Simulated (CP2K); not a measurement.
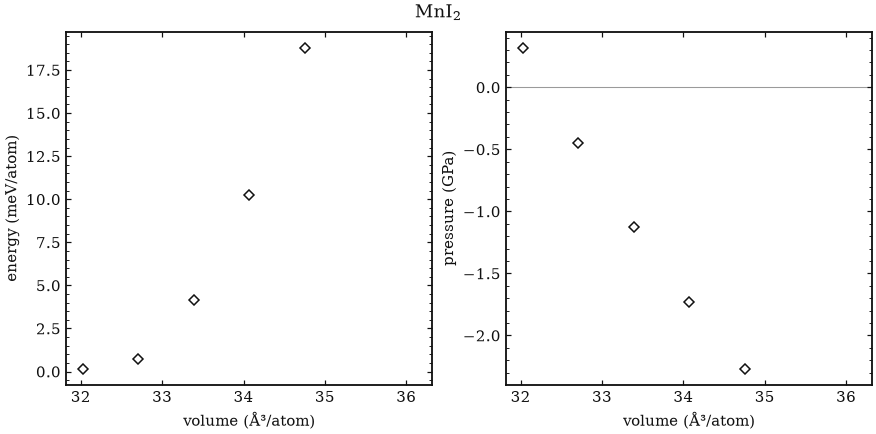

The plot gives the computed energy and pressure against volume for MnI₂, space group P-3m1 (No. 164).

Cell as given: a = 4.160 Å, b = 4.160 Å, c = 6.820 Å, α = 90.00°, β = 90.00°, γ = 120.00°; 3 atoms.

How it was computed, with CP2K 2026.2: DFT in Gaussian orbitals with a plane-wave density, collinear spins; energies at scaled volumes of the given cell, shape and fractions fixed, counted from the fit's minimum, third-order Birch-Murnaghan fit. Level: PBEsol, collinear spin.

- k mesh: 7×7×4
- occupations: Fermi–Dirac
- smearing width: 0.05 eV
- potentials: GTH PBE with UZH TZVP basis (short range sets on d metals)
- density cutoff: 6803 eV
- program settings: ngrids 5, basis sets I TZVP-MOLOPT-PBE-GTH-q7, basis sets Mn TZVP-MOLOPT-SR-GTH-q15, cutoff ry 500 Ry, rel cutoff ry 60 Ry

The points at volume 35.43 Å³/atom and 36.11 Å³/atom are left out of the plot. What values does the calculation give there?

| volume (Å³/atom) | energy (meV/atom) | pressure (GPa) |
| --- | --- | --- |
| 35.43 | 29.48 | −2.74 |
| 36.11 | 42.07 | −3.17 |

Keep in mind: shape and atomic fractions are frozen while scaling, which makes layered, chain and framework solids too stiff.

Timing: the PBEsol equation of state behind this (3 atoms in its input) took 5.4 min (wall time) on one thread of Arm Neoverse V1. The host was shared with other jobs, which can slow a run.
